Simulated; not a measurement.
**Cs: what changed settings do**

Aim: change settings of a sound input for Cs at random, sound and unsound, see how each run ends, and step back from each failure until it runs.

Computed with an electronic-structure code (DFT PBE, scalar-relativistic, plane waves, PAW for the reference; the trials change it, as their inputs show, unless a step's input says otherwise).

18 further runs of the same task are left out: 4 that didn't finish, 14 set aside as unsound or not needed.

### Step 1. Starting point

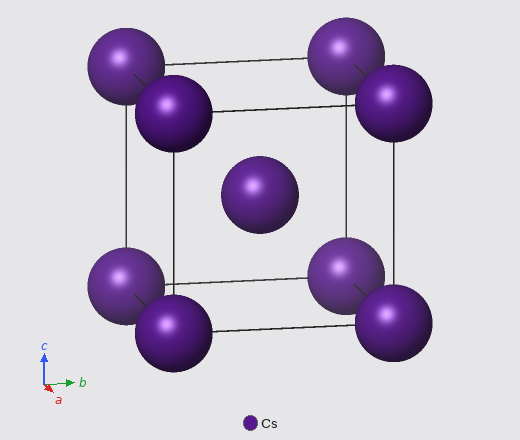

Start, viewed slightly off an axis; caesium purple. Atoms on the faces are drawn again on the opposite ones. The cell drawn here is the conventional one.

Coordinates:

```xyz
1
Lattice="-3.1285 3.1285 3.1285 3.1285 -3.1285 3.1285 3.1285 3.1285 -3.1285" Properties=species:S:1:pos:R:3 pbc="T T T"
Cs    0.0000    0.0000    0.0000
```

The structure comes from the Materials Project (structure only); it is used as listed.

### Step 2. The reference input

input.yaml

```yaml
crystal:
  lattice:
    - [-3.1284650614, 3.1284650614, 3.1284650614]
    - [3.1284650614, -3.1284650614, 3.1284650614]
    - [3.1284650614, 3.1284650614, -3.1284650614]
  atoms:
    - { symbol: Cs, position: [0.0, 0.0, 0.0] }
basis:
  ecutwfc: 420
kpoints:
  mp_grid: { grid: [4, 4, 4] }
hamiltonian:
  xc: pbe
scf:
  occupations: { method: gaussian, width: 0.1 }
output:
  forces: true
  stress: true
  eigenvalues: true
```

Its results, from an earlier run: -5670.7094 eV/atom at zero smearing, pressure -0.04 GPa, largest force 0.000 eV/Å, no gap on the mesh, in 6 SCF cycles and 1.8 s.

Settings here are deliberately varied, not converged. Energies are extrapolated to zero smearing. Many trials also carry a cap on SCF cycles, which stays when other changes are undone.

### Step 3. Trial 1

Changes to input.yaml since step 2:

```diff
@@ -8,3 +8,3 @@
 basis:
-  ecutwfc: 420
+  ecutwfc: 280
 kpoints:
@@ -15,2 +15,3 @@
   occupations: { method: gaussian, width: 0.1 }
+  max_iter: 60
 output:
```

Run with:

```console
$ dft run input.yaml --threads 1 --pin off --max-ram 1331MiB --backend cpu --events-out ev --progress --plain --runs-dir out
```

The program printed:

```text
Warning: basis.ecutwfc = 280 eV is below the records' recommended 420 eV, and the density's cutoff is lower with it unless basis.ecutrho_ratio is high enough to keep the records' density cutoff: compare with a run at a higher cutoff
Warning: RAYON_NUM_THREADS=1 ignored (pool sized by the plan → 1); use --threads N
Engine: dft, x86_64-unknown-linux-gnu
Pseudopotentials: kind: paw
Pseudopotential: Cs, paw, valence charge 9, recommended cutoff 420 eV (normal), Cs.paw
Functional definition: PBE
  parameter kappa = 0.804
  parameter beta = 0.06672455060314922
  exchange = pbe_x(kappa = kappa, mu = beta*pi^2/3)
  correlation = pbe_c(beta = beta)
Crystal: 1 atoms, lattice volume = 122.477 Å³
Basis set: ecut = 280 eV, 1289 PW (Γ), exchange–correlation on 60×60×60 points (8 copies of the dense FFT grid, shifted against one another)
Bands: 9, of which v1, the nominal top of the filled ones, is band 5 counted from 1 (4 counted from 0)
Symmetry: 48 space group operations
Space group: Im-3m (ITA 229), of the structure as read, at distance tolerance 5.0e-5 Å
k-points: 8 of 64
Non-local potential: Cs, projectors of the file, l = 0: 3, l = 1: 2, l = 2: 2, l = 3: 2
PAW form: soft (Blöchl's): semilocal exchange-correlation on the pseudo side does not see the compensation charge
PAW one-centre angular grid: Cs, 194 points (default); XC on 64 Gauss nodes
Initial density: superposition of atomic densities (neutral atoms: chi_scale 0, normalization atom), corrected by the library's trained network
Initial wavefunctions: pseudopotential atomic-orbital guess
Functional: x = pbe(κ = 0.804, μ = 0.2195149727645171), c = pbe(β = 0.06672455060314922)
SCF iter   1: F=—  HF=-5670.708377 eV  |F-HF|=—  |Δ(HF+E_count)|=         —  Δρ=7.01e-4  dr2=1.80e-4  ethr=1.77e-3  ⟨swp⟩=6.0  Hψ=552  notcnv=0
preconditioner: auto → none  [insulator: Δε(μ)=0.461 eV  Ē_g=2.805 eV  σ=0.100 eV  W_gap=0.52  n_scr=12 (ndim 8)  ℏωp=3.4 eV  f_vac=0.000  D(μ)=5.05/eV (n_scr^D=42)  ε∞_Penn≈2.4]
SCF iter   2: F=—  HF=-5670.708675 eV  |F-HF|=—  |Δ(HF+E_count)|=   2.99e-4  Δρ=3.30e-4  dr2=5.05e-5  ethr=2.00e-6  ⟨swp⟩=2.6  Hψ=177  notcnv=0
SCF iter   3: F=—  HF=-5670.708762 eV  |F-HF|=—  |Δ(HF+E_count)|=   8.69e-5  Δρ=4.59e-5  dr2=5.39e-6  ethr=5.61e-7  ⟨swp⟩=2.2  Hψ=106  notcnv=0
SCF iter   4: F=—  HF=-5670.708760 eV  |F-HF|=—  |Δ(HF+E_count)|=   2.45e-6  Δρ=1.31e-5  dr2=5.42e-7  ethr=5.99e-8  ⟨swp⟩=2.8  Hψ=102  notcnv=0
iter 5 did not close the SCF: its close was put off for the readings that it lacked (scf_convergence_deferred on its scf_iter line)
SCF iter   5: F=-5670.708760 eV  HF=-5670.708760 eV  |F-HF|=1.24e-8  |Δ(HF+E_count)|=   1.50e-7  Δρ=2.86e-6  dr2=1.13e-8  ethr=6.02e-9  ⟨swp⟩=2.2  Hψ=106  notcnv=0
SCF iter   6: F=-5670.708760 eV  HF=-5670.708760 eV  |F-HF|=1.91e-11  |Δ(HF+E_count)|=   1.30e-8  Δρ=3.48e-7  dr2=1.66e-10  ethr=1.25e-10  ⟨swp⟩=4.0  Hψ=376  notcnv=0
SCF 1 converged in 6 iterations: F = -5670.708760 eV  dr2 = 1.66e-10
SCF converged after 6 iterations
Free energy (F): -5670.708760 eV
Harris-Foulkes:  -5670.708760 eV  (|F-HF|=1.91e-11)
Internal energy: -5670.683529 eV  (E = F + TS)
E sigma→0 (E₀):  -5670.696144 eV
Entropy (-TS):   -0.025231 eV (-25.231 meV/atom)
Fermi energy:    1.977675 eV
--- Per-component energies (eV) ---
  E_band       = -94.693194
  E_kinetic    = 140.674974
  E_local      = -405.306022  (includes V_loc(G=0)·N_el)
  E_nonlocal   = 30.202249
  E_hartree    = 142.479879
  E_xc         = -172.790645
  E_vxc        = -124.428049  (∫ρ·V_xc dr)
  E_paw        = -5066.744267  (= ΣΔE_a)
  E_vpaw       = -20.795853  (= ΣTr[D̂ρ^β])
  E_aug_tail   = -0.000018  (compensation charges beyond the density's cutoff)
  E_ewald      = -339.199680
  E_smearing   = -0.025231  (= −TS)
  E_closure    = -0.000000  (closes the sum)
  Σ components = -5670.708760   (vs F -5670.708760, Δ=0.00e0)
--- Forces (eV/Å), atoms counted from 1 ---
  atom   1  Cs     0.00000000    -0.00000000    -0.00000000
  max |Σ_I F_I| component: 5.26e-31 eV/Å
--- Stress (GPa, compression-positive) ---
       -0.045147      -0.000000       0.000000
       -0.000000      -0.045147      -0.000000
       -0.000000      -0.000000      -0.045147
  P = ⅓ Tr σ = -0.0451 GPa (-0.451 kbar)
--- Band table (eV; the first three rows and the last of 8) ---
  k-point 0: bands = ["-21.9219", "-8.6734", "-8.6734", "-8.6734", "0.3540", "4.4221", "4.4221", "4.4221", "5.2368"]
  k-point 1: bands = ["-21.9194", "-8.7298", "-8.6924", "-8.6738", "0.9658", "3.6803", "3.9417", "5.0467", "5.0875"]
  k-point 2: bands = ["-21.9170", "-8.7837", "-8.7111", "-8.6737", "2.0283", "2.7778", "3.6166", "5.0534", "5.6580"]
  k-point 7: bands = ["-21.9130", "-8.7527", "-8.7527", "-8.7527", "2.6676", "2.6676", "4.8093", "4.8093", "4.8093"]
```

It took 1.1 s on 1 thread of an x86-64 CPU, shared host; peak memory 0.29 GiB.

The run converges in 6 SCF iterations on 8 irreducible k-points: energy 13.2 meV per atom above the reference, pressure -0.05 GPa, no gap on the mesh. It warns that the cutoff lies under the recommended one.

### Step 4. Trial 2

input.yaml

```yaml
crystal:
  lattice:
    - [-3.0160183466, 3.0160183466, 3.0160183466]
    - [3.0160183466, -3.0160183466, 3.0160183466]
    - [3.0160183466, 3.0160183466, -3.0160183466]
  atoms:
    - { symbol: Cs, position: [0.0, 0.0, 0.0] }
basis:
  ecutwfc: 420
kpoints:
  mp_grid: { grid: [4, 4, 4] }
hamiltonian:
  xc: lda
scf:
  occupations: { method: tetrahedron }
  lower_state_search: "off"
  mixing: { algorithm: msr1, preconditioner: none, globalisation: backtrack }
  initial_density: { chi_scale: 0, normalization: atom }
  max_iter: 90
output:
  forces: true
  stress: true
  eigenvalues: true
```

Run with:

```console
$ dft run input.yaml --threads 1 --pin off --max-ram 1331MiB --backend cpu --events-out ev --progress --plain --runs-dir out
```

The program printed:

```text
Error: inconsistent input (scf.mixing.globalisation, scf.mixing.algorithm): a globalisation arm cannot compose with algorithm: msr1 — msr1 already controls and certifies its own steps through its trust region, and a second step-length controller rescaling those steps invalidates its predictive record; use one or the other (dropping the algorithm lets auto select broyden under the globalisation)
```

Wall time 0.03 s (1 thread, shared host); peak memory 0.05 GiB.

The program refuses the input.

### Step 5. Trial 2, with the mixing set back

Changes to input.yaml since step 4:

```diff
@@ -16,4 +16,2 @@
   lower_state_search: "off"
-  mixing: { algorithm: msr1, preconditioner: none, globalisation: backtrack }
-  initial_density: { chi_scale: 0, normalization: atom }
   max_iter: 90
```

Run with:

```console
$ dft run input.yaml --threads 1 --pin off --max-ram 1331MiB --backend cpu --events-out ev --progress --plain --runs-dir out
```

The program printed:

```text
Warning: output.forces, output.stress, relax.cell or npt_langevin: where a Kohn–Sham band that disperses or a degenerate level is filled in part under the method tetrahedron, the forces or the stress that this run publishes need not agree with its energy (scf.occupations.method in the input reference, under Limitations); prefer a smearing scheme for the forces or the stress
Warning: RAYON_NUM_THREADS=1 ignored (pool sized by the plan → 1); use --threads N
Engine: dft, x86_64-unknown-linux-gnu
Pseudopotentials: kind: paw
Pseudopotential: Cs, paw, valence charge 9, recommended cutoff 420 eV (normal), Cs.paw
Functional definition: SPW92
  exchange = slater_x
  correlation = pw_c
Crystal: 1 atoms, lattice volume = 109.739 Å³
Basis set: ecut = 420 eV, 2123 PW (Γ)
Bands: 9, of which v1, the nominal top of the filled ones, is band 5 counted from 1 (4 counted from 0)
Symmetry: 48 space group operations
Space group: Im-3m (ITA 229), of the structure as read, at distance tolerance 4.8e-5 Å
k-points: 8 of 64
Non-local potential: Cs, projectors of the file, l = 0: 3, l = 1: 2, l = 2: 2, l = 3: 2
PAW form: soft (Blöchl's): semilocal exchange-correlation on the pseudo side does not see the compensation charge
PAW frozen core: Cs, regenerated for the run's functional, and the local potential with it (the file was generated under x = pbe(κ = 0.804, μ = 0.2195149727645171), c = pbe(β = 0.06672455060314922))
PAW one-centre angular grid: Cs, 194 points (default); XC on 64 Gauss nodes
Initial density: superposition of atomic densities (neutral atoms: chi_scale 0, normalization atom), corrected by the library's trained network
Initial wavefunctions: pseudopotential atomic-orbital guess
Functional: x = slater, c = lda
SCF iter   1: F=—  HF=-5504.858044 eV  |F-HF|=—  |Δ(HF+E_count)|=         —  Δρ=1.89e-3  dr2=2.74e-3  ethr=1.77e-3  ⟨swp⟩=6.4  Hψ=609  notcnv=0
preconditioner: auto → Kerker (q_TF=auto, 1.798 Å⁻¹)  [metal: no gap  n_scr=12 (ndim 8)  ℏωp=3.5 eV  f_vac=0.000]
SCF iter   2: F=—  HF=-5504.857294 eV  |F-HF|=—  |Δ(HF+E_count)|=   7.51e-4  Δρ=1.01e-3  dr2=8.89e-4  ethr=3.05e-5  ⟨swp⟩=2.1  Hψ=200  notcnv=0
SCF iter   3: F=—  HF=-5504.857270 eV  |F-HF|=—  |Δ(HF+E_count)|=   2.39e-5  Δρ=1.83e-4  dr2=7.16e-5  ethr=9.88e-6  ⟨swp⟩=2.8  Hψ=142  notcnv=0
SCF iter   4: F=—  HF=-5504.857290 eV  |F-HF|=—  |Δ(HF+E_count)|=   1.99e-5  Δρ=6.18e-5  dr2=8.59e-6  ethr=7.96e-7  ⟨swp⟩=2.1  Hψ=113  notcnv=0
SCF iter   5: F=—  HF=-5504.857282 eV  |F-HF|=—  |Δ(HF+E_count)|=   7.92e-6  Δρ=1.96e-5  dr2=7.54e-7  ethr=9.54e-8  ⟨swp⟩=2.6  Hψ=117  notcnv=0
SCF iter   6: F=-5504.857280 eV  HF=-5504.857280 eV  |F-HF|=3.94e-9  |Δ(HF+E_count)|=   1.39e-6  Δρ=2.77e-6  dr2=1.16e-8  ethr=1.11e-9  ⟨swp⟩=4.4  Hψ=229  notcnv=0
SCF 1 converged in 6 iterations: F = -5504.857280 eV  dr2 = 1.16e-8
SCF converged after 6 iterations
Stability not checked: this state was not tested for a lower state beside it, because cold or Methfessel-Paxton smearing, or corrected tetrahedra, fill the levels in a way that the test cannot read (fill_not_monotonic; see scf.lower_state_search)
Free energy (F): -5504.857280 eV
Harris-Foulkes:  -5504.857280 eV  (|F-HF|=3.94e-9)
Internal energy: -5504.857887 eV  (E = F + TS)
E sigma→0 (E₀):  -5504.857280 eV
Entropy (-TS):   0.000607 eV (0.607 meV/atom)
Fermi energy:    2.220726 eV
--- Per-component energies (eV) ---
  E_band       = -92.131054
  E_kinetic    = 140.923435
  E_local      = -387.537253  (includes V_loc(G=0)·N_el)
  E_nonlocal   = 32.721884
  E_hartree    = 134.791407
  E_xc         = -171.185831
  E_vxc        = -124.495022  (∫ρ·V_xc dr)
  E_paw        = -4902.995967  (= ΣΔE_a)
  E_vpaw       = -23.325120  (= ΣTr[D̂ρ^β])
  E_aug_tail   = -0.000001  (compensation charges beyond the density's cutoff)
  E_ewald      = -351.846118
  E_core_change = 0.270556  (= ΣΔE_core)
  E_smearing   = 0.000607  (= −TS)
  E_closure    = 0.000000  (closes the sum)
  Σ components = -5504.857280   (vs F -5504.857280, Δ=0.00e0)
--- Forces (eV/Å), atoms counted from 1 ---
  atom   1  Cs     0.00000000    -0.00000000    -0.00000000
  max |Σ_I F_I| component: 2.24e-30 eV/Å
--- Stress (GPa, compression-positive) ---
       -0.289538      -0.000000       0.000000
       -0.000000      -0.289538       0.000000
       -0.000000       0.000000      -0.289538
  P = ⅓ Tr σ = -0.2895 GPa (-2.895 kbar)
--- Band table (eV; the first three rows and the last of 8) ---
  k-point 0: bands = ["-21.6737", "-8.3299", "-8.3299", "-8.3299", "0.4618", "4.6557", "4.6557", "4.6557", "5.5912"]
  k-point 1: bands = ["-21.6695", "-8.4143", "-8.3574", "-8.3301", "1.1419", "3.9333", "4.1481", "5.3652", "5.4146"]
  k-point 2: bands = ["-21.6653", "-8.4949", "-8.3845", "-8.3302", "2.1941", "3.1841", "3.8022", "5.3989", "6.0363"]
  k-point 7: bands = ["-21.6587", "-8.4472", "-8.4472", "-8.4472", "2.8359", "2.8359", "5.3101", "5.3101", "5.3101"]
```

It took 1.2 s on 1 thread of an x86-64 CPU, shared host; peak memory 0.3 GiB.

The run converges in 6 SCF iterations on 8 irreducible k-points: pressure -0.29 GPa, no gap on the mesh. It warns that forces and stress under tetrahedra may miss the energy's slope.

### Step 6. Trial 3

Changes to input.yaml since step 2:

```diff
@@ -7,2 +7,4 @@
     - { symbol: Cs, position: [0.0, 0.0, 0.0] }
+  symmetry: { tolerance: 0.001 }
+total_charge: 0.5
 basis:
@@ -10,7 +12,10 @@
 kpoints:
-  mp_grid: { grid: [4, 4, 4] }
+  mp_grid: { kspacing: 0.37 }
 hamiltonian:
   xc: pbe
+  dispersion: true
 scf:
   occupations: { method: gaussian, width: 0.1 }
+  max_iter: 30
+  convergence: { dr2_threshold: "1e-9 eV" }
 output:
```

Run with:

```console
$ dft run input.yaml --threads 1 --pin off --max-ram 1331MiB --backend cpu --events-out ev --progress --plain --runs-dir out
```

The program printed:

```text
Error: YAML parse error: error: line 16 column 15: hamiltonian.dispersion: expected `none`, `rvv10`, `d3bj`, `d3bjatm`, `d4` or a map `{method: …, s8: …, a1: …, a2_bohr: …}` (numbers without units, a2 in bohr) or `{method: …, functional: …}`, got a boolean
  --> <input>:16:15
   |
14 | hamiltonian:
15 |   xc: pbe
16 |   dispersion: true
   |               ^ hamiltonian.dispersion: expected `none`, `rvv10`, `d3bj`, `d3bjatm`, `d4` or a map `{method: …, s8: …, a1: …, a2_bohr: …}` (numbers without units, a2 in bohr) or `{method: …, functional: …}`, got a boolean
17 | scf:
18 |   occupations: { method: gaussian, width: 0.1 }
   |
```

Wall time 0.02 s (1 thread, shared host); peak memory 0.05 GiB.

The program refuses the input.

### Step 7. Trial 3, with the dispersion correction set back

Changes to input.yaml since step 6:

```diff
@@ -15,3 +15,2 @@
   xc: pbe
-  dispersion: true
 scf:
```

Run with:

```console
$ dft run input.yaml --threads 1 --pin off --max-ram 1331MiB --backend cpu --events-out ev --progress --plain --runs-dir out
```

The program printed:

```text
Warning: output.stress: scf.convergence.dr2_threshold = 1e-9 eV is looser than the 1e-10 eV advised for a printed stress (1e-10 eV for each atom of the cell: 1). What an SCF threshold leaves in a stress goes as its square root, and in the free energy as the threshold itself, and one threshold admits the most on a small cell: of the crystals measured, under no hybrid functional and no lock of the moments, on runs that ended without the residual-converged pass, on stresses that held no estimate of that error, the worst erred by over 100 MPa in a component at 1e-7 eV an atom and by under 5 at 1e-10. Set scf.convergence.dr2_threshold to 1e-10 eV or tighter. The threshold is an SCF's pass mark: one that does not reach it within its budget of iterations ends unconverged, or closes short of it on a stop that the run arms, and scf.convergence.dr2_threshold's page says what that costs each kind of run
Warning: RAYON_NUM_THREADS=1 ignored (pool sized by the plan → 1); use --threads N
Engine: dft, x86_64-unknown-linux-gnu
Pseudopotentials: kind: paw
Pseudopotential: Cs, paw, valence charge 9, recommended cutoff 420 eV (normal), Cs.paw
Functional definition: PBE
  parameter kappa = 0.804
  parameter beta = 0.06672455060314922
  exchange = pbe_x(kappa = kappa, mu = beta*pi^2/3)
  correlation = pbe_c(beta = beta)
Crystal: 1 atoms, lattice volume = 122.477 Å³
Basis set: ecut = 420 eV, 2347 PW (Γ), exchange–correlation on 80×80×80 points (8 copies of the dense FFT grid, shifted against one another)
Bands: 9, of which v1, the nominal top of the filled ones, is band 4 counted from 1 (3 counted from 0)
Symmetry: 48 space group operations
Space group: Im-3m (ITA 229), of the structure as read, at distance tolerance 5.0e-3 Å
k-points: 8 of 64
Non-local potential: Cs, projectors of the file, l = 0: 3, l = 1: 2, l = 2: 2, l = 3: 2
PAW form: soft (Blöchl's): semilocal exchange-correlation on the pseudo side does not see the compensation charge
PAW one-centre angular grid: Cs, 194 points (default); XC on 64 Gauss nodes
Initial density: superposition of atomic densities (neutral atoms scaled as one to the charged cell's electrons: chi_scale 0, normalization atom), corrected by the library's trained network
Initial wavefunctions: pseudopotential atomic-orbital guess
Functional: x = pbe(κ = 0.804, μ = 0.2195149727645171), c = pbe(β = 0.06672455060314922)
SCF iter   1: F=—  HF=-5672.357954 eV  |F-HF|=—  |Δ(HF+E_count)|=         —  Δρ=1.85e-2  dr2=1.10e0  ethr=1.77e-3  ⟨swp⟩=6.1  Hψ=617  notcnv=0
preconditioner: auto → none  [insulator: Δε(μ)=0.543 eV  Ē_g=2.607 eV  σ=0.100 eV  W_gap=0.50  n_scr=12 (ndim 8)  ℏωp=2.4 eV  f_vac=0.000  D(μ)=1.06/eV (n_scr^D=0)  ε∞_Penn≈1.8]
SCF iter   2: F=—  HF=-5671.809883 eV  |F-HF|=—  |Δ(HF+E_count)|=   5.48e-1  Δρ=4.28e-3  dr2=8.00e-2  ethr=1.77e-3  ⟨swp⟩=3.0  Hψ=239  notcnv=0  defer=3
SCF iter   3: F=—  HF=-5671.780198 eV  |F-HF|=—  |Δ(HF+E_count)|=   2.97e-2  Δρ=1.57e-3  dr2=3.41e-3  ethr=9.41e-4  ⟨swp⟩=2.8  Hψ=141  notcnv=0  defer=3
SCF iter   4: F=—  HF=-5671.780401 eV  |F-HF|=—  |Δ(HF+E_count)|=   2.02e-4  Δρ=2.01e-4  dr2=4.30e-5  ethr=4.01e-5  ⟨swp⟩=2.4  Hψ=104  notcnv=0  defer=3
SCF iter   5: F=—  HF=-5671.780402 eV  |F-HF|=—  |Δ(HF+E_count)|=   1.43e-6  Δρ=3.93e-5  dr2=6.53e-7  ethr=5.06e-7  ⟨swp⟩=2.0  Hψ=104  notcnv=0  defer=3
SCF iter   6: F=—  HF=-5671.780404 eV  |F-HF|=—  |Δ(HF+E_count)|=   1.85e-6  Δρ=8.68e-7  dr2=7.66e-10  ethr=1.18e-11  ⟨swp⟩=7.2  Hψ=600  notcnv=0
SCF iter   7: F=-5671.780404 eV  HF=-5671.780404 eV  |F-HF|=2.64e-11  |Δ(HF+E_count)|=   1.58e-9  Δρ=2.94e-7  dr2=7.88e-11  ethr=9.02e-12  ⟨swp⟩=3.0  Hψ=259  notcnv=0
SCF 1 converged in 7 iterations: F = -5671.780404 eV  dr2 = 7.88e-11
SCF converged after 7 iterations
Free energy (F): -5671.780404 eV
Harris-Foulkes:  -5671.780404 eV  (|F-HF|=2.64e-11)
Internal energy: -5671.775115 eV  (E = F + TS)
E sigma→0 (E₀):  -5671.777759 eV
Entropy (-TS):   -0.005289 eV (-5.289 meV/atom)
Fermi energy:    2.079396 eV
--- Per-component energies (eV) ---
  E_band       = -93.942844
  E_kinetic    = 138.595108
  E_local      = -407.616660  (includes V_loc(G=0)·N_el)
  E_nonlocal   = 29.904717
  E_hartree    = 143.671388
  E_xc         = -170.513375
  E_vxc        = -121.490069  (∫ρ·V_xc dr)
  E_paw        = -5066.616610  (= ΣΔE_a)
  E_vpaw       = -20.678862  (= ΣTr[D̂ρ^β])
  E_aug_tail   = -0.000001  (compensation charges beyond the density's cutoff)
  E_ewald      = -339.199680
  E_smearing   = -0.005289  (= −TS)
  E_closure    = 0.000000  (closes the sum)
  E_deformation_potential = 2.539336  (in the stress; not in F)
  Σ components = -5671.780404   (vs F -5671.780404, Δ=0.00e0)
--- Forces (eV/Å), atoms counted from 1 ---
  atom   1  Cs    -0.00000000     0.00000000     0.00000000
  max |Σ_I F_I| component: 7.40e-32 eV/Å
--- Stress (GPa, compression-positive) ---
        0.600009       0.000000       0.000000
        0.000000       0.600009       0.000000
       -0.000000       0.000000       0.600009
  P = ⅓ Tr σ = 0.6000 GPa (6.000 kbar)
--- Band table (eV; the first three rows and the last of 8) ---
  k-point 0: bands = ["-21.7432", "-8.4993", "-8.4993", "-8.4993", "0.9138", "4.7773", "4.7773", "4.7773", "5.5741"]
  k-point 1: bands = ["-21.7408", "-8.5517", "-8.5170", "-8.4993", "1.5239", "4.1484", "4.3445", "5.3919", "5.4268"]
  k-point 2: bands = ["-21.7384", "-8.6025", "-8.5345", "-8.4992", "2.5428", "3.3840", "4.0399", "5.3920", "5.9317"]
  k-point 7: bands = ["-21.7347", "-8.5742", "-8.5742", "-8.5742", "3.1704", "3.1704", "5.3863", "5.3863", "5.3863"]
```

Run time: 2.3 s. Hardware: 1 thread of an x86-64 CPU, shared host; peak memory 0.34 GiB.

The run converges in 7 SCF iterations on 8 irreducible k-points: pressure 0.60 GPa (with the neutralising background of the charged cell), no gap on the mesh. It warns that the typed SCF threshold is loose for the stress.

(Continued in part 2 of 2.)
